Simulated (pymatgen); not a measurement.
# X-ray powder lines of SrO

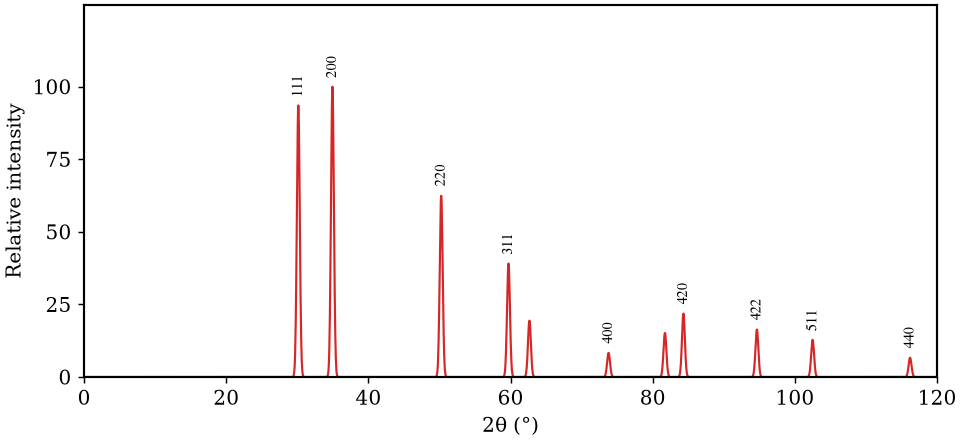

SrO (space group Fm3̄m, No. 225), a = 5.133 Å. The X-ray powder pattern was calculated from the crystal structure from 0° to 120° for Cu Kα₁ radiation (1.5406 Å) (kinematic theory, neutral, spherical atoms, B factors of 0.8 to 1.5 Å²). Lines under 0.5 % of the strongest are left out. Each line is drawn as a peak 0.48° wide.

The strongest line is (200) at 2θ = 34.93°, which by Bragg's law belongs to a spacing of 2.566 Å. The next strongest, (111) at 30.13°, reaches 94 % of it. The first line, (111) at 30.13°, comes from the widest-spaced planes that reflect noticeably, 2.963 Å apart. In a cubic cell a = d√(h² + k² + l²); (420) at 84.31° has d = 1.1477 Å and so gives a = 1.1477 × √20 = 5.133 Å.

Cost of the run (pymatgen, X-ray powder pattern, SrO): 2.7 s of wall time on 1 thread of Arm Neoverse N1, shared host.
